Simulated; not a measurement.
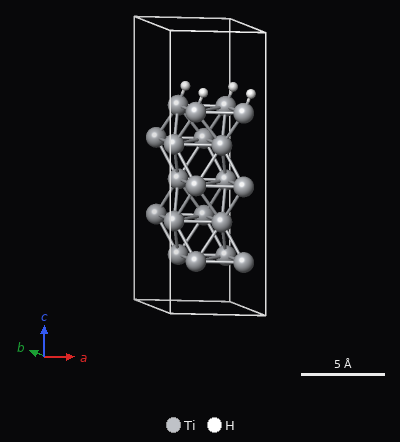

Fig. 1: The structure (ball-and-stick view of the 2 × 2 repeat of the cell, with the vacuum cut short, seen slightly off an axis). An atom can appear more than once, as a periodic image.

# Single-point calculation, with input and output: Ti5H (part 1 of 3)

- system: Ti5H (slab, 6 atoms in the cell)
- method: DFT PBE, scalar-relativistic, plane waves, PAW, PAW set soft_1, spin-polarised

The structure derives from an entry of the Crystallography Open Database. Figures and captions count atoms from 1; the log counts them from 0 in places.

**Input file**
```yaml
crystal:
  lattice:
    - [2.9381632084, 0.0, 0.0]
    - [-1.4690816042, 2.5445239789, 0.0]
    - [0.0, 0.0, 26.2117060745]
  atoms:
    - { symbol: Ti, position: [0.6666666667, 0.3333333333, 0.1526035729] }
    - { symbol: Ti, position: [0.3333333333, 0.6666666667, 0.2413132777] }
    - { symbol: Ti, position: [0.6666666667, 0.3333333333, 0.3306032017] }
    - { symbol: Ti, position: [0.3333333333, 0.6666666667, 0.4219530445] }
    - { symbol: Ti, position: [0.6666666667, 0.3333333333, 0.5040383879] }
    - { symbol: H, position: [0.7777777778, 0.2222222222, 0.5517270045], spin: 1.0 }
basis:
  ecutwfc: 420
kpoints:
  mp_grid: { grid: [9, 9, 1] }
hamiltonian:
  xc: pbe
  pseudopotentials: { kind: paw, paw: { folder: soft_1 } }
scf:
  occupations: { method: gaussian, width: 0.1 }
output:
  forces: true
  eigenvalues: true
  populations: true
  write_density: true
  write_potential: true
  elf: true
  volumetric_format: npy
magnetization:
  spin_polarized: true
efield:
  axis: 3
  dipole_correction: true
  ramp_width: 0.04
```

Hardware: 1 thread of Intel Xeon (Granite Rapids), 32 GiB of memory available, shared host.

Launch command:
```bash
dft run input.yaml --threads 1 --pin off --max-ram 3072MiB --backend cpu --events-out ev --progress --plain --runs-dir out
```

**The program's output**
```
Engine: dft, x86_64-unknown-linux-gnu
Pseudopotentials: kind: paw
Pseudopotential: Ti, paw, valence charge 12, recommended cutoff 420 eV (normal), [file]
Pseudopotential: H, paw, valence charge 1, recommended cutoff 420 eV (normal), [file]
Functional definition: PBE
  parameter kappa = 0.804
  parameter beta = 0.06672455060314922
  exchange = pbe_x(kappa = kappa, mu = beta*pi^2/3)
  correlation = pbe_c(beta = beta)
Crystal: 6 atoms, lattice volume = 195.965 Å³
Basis set: ecut = 420 eV, 3795 PW (Γ), exchange–correlation on 40×40×360 points (8 copies of the dense FFT grid, shifted against one another)
Bands: 38, of which v1, the nominal top of the filled ones, is band 31 counted from 1 (30 counted from 0)
Symmetry: 2 space group operations
k-points: 25 of 81 (time reversal used)
Non-local potential: Ti, projectors of the file, l = 0: 3, l = 1: 2, l = 2: 3, l = 3: 1
Non-local potential: H, projectors of the file, l = 0: 2, l = 1: 1
PAW form: soft (Blöchl's): semilocal exchange-correlation on the pseudo side does not see the compensation charge
PAW one-centre angular grid: Ti, 590 points (default); XC on 64 Gauss nodes
PAW one-centre angular grid: H, 110 points (default); XC on 64 Gauss nodes
Initial density: superposition of atomic densities (neutral atoms: chi_scale 0, normalization atom)
Starting moments: Σ|m| = 1 μB on 1 of 6 sites
Initial wavefunctions: pseudopotential atomic-orbital guess
Functional: x = pbe(κ = 0.804, μ = 0.2195149727645171), c = pbe(β = 0.06672455060314922)
```

The PBE single point behind this (6 atoms in its input) took 64 s of wall time on one thread of Intel Xeon 6975P-C (Granite Rapids). The machine was shared with other jobs. The program was a development build.
